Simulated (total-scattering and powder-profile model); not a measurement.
# Ripples and resolution in the pair distribution function of Cs₂CaH₄

Cs₂CaH₄ in the tetragonal space group I4/mmm, with a = 4.603 Å and c = 15.508 Å (computed by DFT). G(r) was computed from the structure for X-rays, with the data cut at Q = 12 and 30 Å⁻¹.

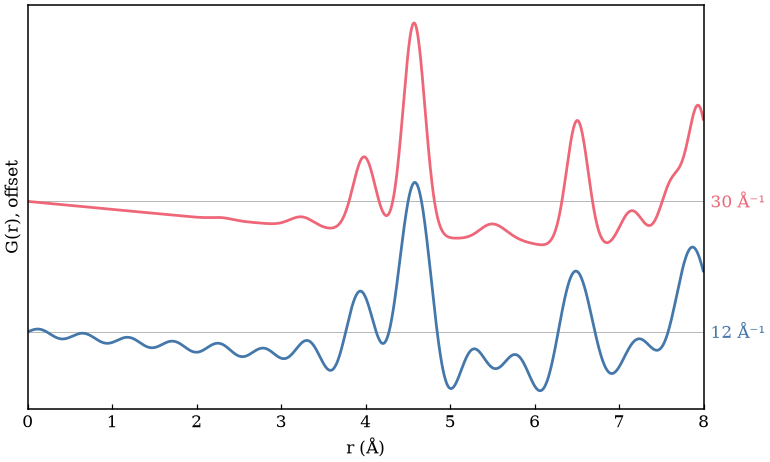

Two distances can be told apart only if they differ by about π/Q_max, which is 0.26 Å at 12 Å⁻¹ and 0.10 Å at 30 Å⁻¹. Thermal motion sets another limit: the pairs at the first distance alone give a peak about 0.29 Å wide, however far the data go. The cut also leaves ripples around every peak, with a period of about 2π/Q_max, 0.52 Å in the lowest curve. They are no distances, though they look like small peaks. The structure is taken as given: this run doesn't tell whether it is the form that the compound takes at room conditions.
